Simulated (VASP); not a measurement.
# ZnSe and CdSe side by side

ZnSe and CdSe in one structure type (F4̄3m), both from a PBE calculation by VASP. They differ in one element alone, Zn and Cd, which stand in one column of the periodic table. Each panel has its zero at its own valence-band top.

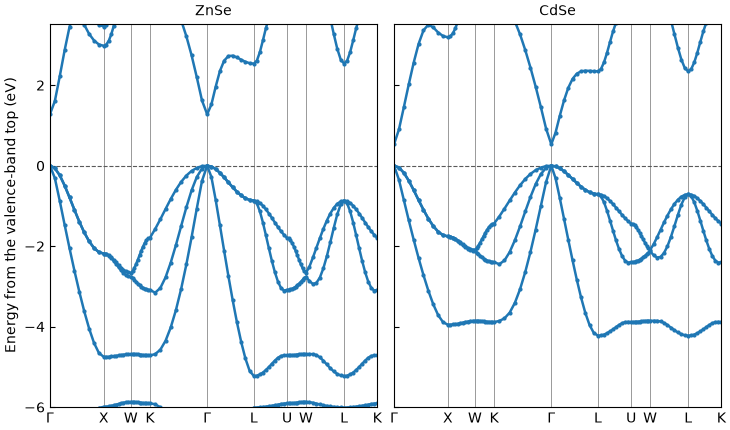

| compound | a (Å) | gap on the path (eV) | kind | valence top | conduction bottom |
| --- | --- | --- | --- | --- | --- |
| ZnSe | 5.67 | 1.28 | direct | Γ | Γ |
| CdSe | 6.14 | 0.53 | direct | Γ | Γ |

From ZnSe to CdSe the gap falls, from 1.28 to 0.53 eV. Both gaps are direct on this path. Spin–orbit coupling is left out, which matters most for the heaviest of them.

Measured cost of the runs behind these results (VASP, SCF and bands, PBE, 2 atoms, k-mesh 6×6×6), on shared hosts:

| formula | cutoff | hardware | wall time |
| --- | --- | --- | --- |
| ZnSe | 350 eV | 8 MPI ranks of AMD EPYC 9R45 (Zen 5) | 4 s |
| CdSe | 300 eV | 8 MPI ranks of AMD EPYC 7R43 (Zen 3) | 17 s |
